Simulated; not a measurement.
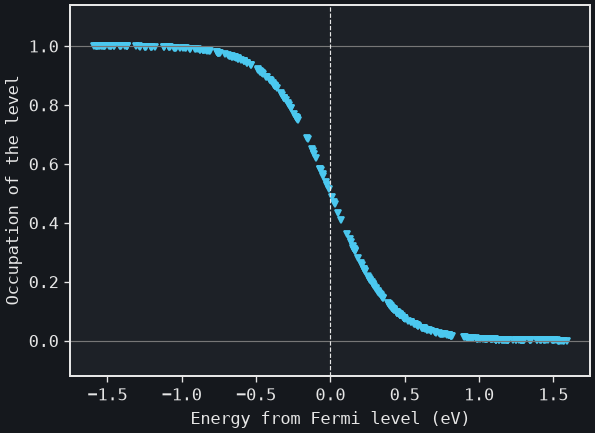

Occupations of the one-electron levels of the k mesh against their energy, from a run on TiNi, space group P2_1/m, 4 atoms in the cell, with the program.

**Which smearing scheme was used (Fermi-Dirac, Gaussian, Methfessel-Paxton or cold), and about what width?**

Fermi-Dirac smearing with a width of 0.2 eV. The occupations stay between 0 and 1 and have long exponential tails; the slope at the Fermi level is 1/(4 × width).

**Is that width safe?**

It is wide: energies, forces and moments pick up smearing errors, and small gaps get partly filled, so it should be reduced or extrapolated to zero width.

The run behind this (4 atoms in its input) took 12 s (wall time) on one thread of Arm Neoverse V2. The host was shared, so the time is rough. The program was a development build.
